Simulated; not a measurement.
# Where the states of MoS₂ lie

MoS₂ in the hexagonal space group P6₃/mmc; a = 3.169 Å and c = 12.324 Å. Computed with PBEsol (a plane-wave cutoff of 420 eV and 12 × 12 × 4 k-points); the density of states was taken on 18 × 18 × 4 k-points. Zero is the top of the valence band.

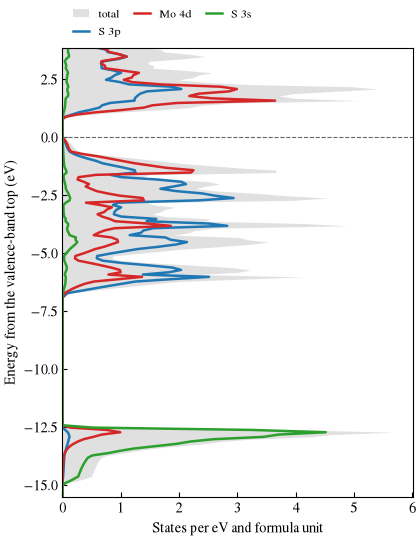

**How wide is the gap?** About 0.8 eV.

**What are the lowest empty states made of?** Mainly Mo 4d (61 %) with S 3p (32 %), counted over 1.5 eV from the edge.

**What are the highest filled states made of?** Mainly Mo 4d (60 %) with S 3p (35 %), counted over the uppermost 1 eV.

**Which shell gives the states between −14.9 and −12.5 eV, and how many electrons per formula unit do they hold?** Mostly S 3s (77 %) with Mo 4d (11 %); 4 electrons.

PBEsol as a rule gives too small a gap.

Cost of the run (SCF and DOS, PBEsol, MoS2, 6 atoms, k-mesh 12×12×4, cutoff 420 eV, dense mesh 18×18×4): 8.2 s of wall time on 4 threads of Arm Neoverse V1, shared host.
